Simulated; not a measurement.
# Cl on the O site in La₂O₃: how the atoms around it move

Cl on the O site in La₂O₃, a crystal with space group P3̄m1: charge state −1, in a supercell of 90 atoms. The atoms were relaxed with PBEsol.

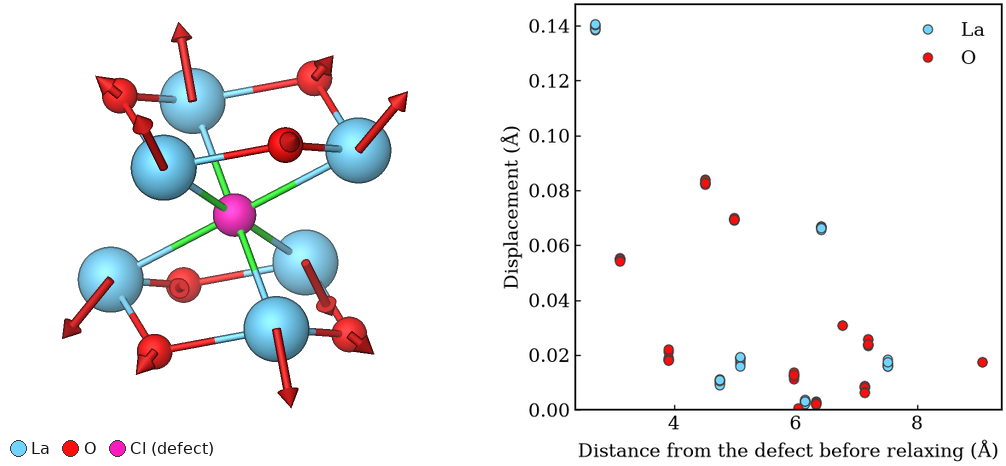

Left: the surroundings of the defect before relaxing, with arrows 11 times as long as the displacements. Right: how far each other atom moves.

The nearest neighbours of the Cl atom are six La. Their distance from it grows from 2.70 to 2.83 Å on average. The largest displacement of another atom is 0.14 Å; beyond 5.9 Å, half the shortest distance between a defect and its periodic image, no atom moves by more than 0.07 Å.

Run time: 5.9 min on 4 threads of Arm Neoverse V1, shared host (relaxation of atoms, PBEsol, La36ClO53, 90 atoms, charge -1, k-mesh 1×1×1, cutoff 420 eV).
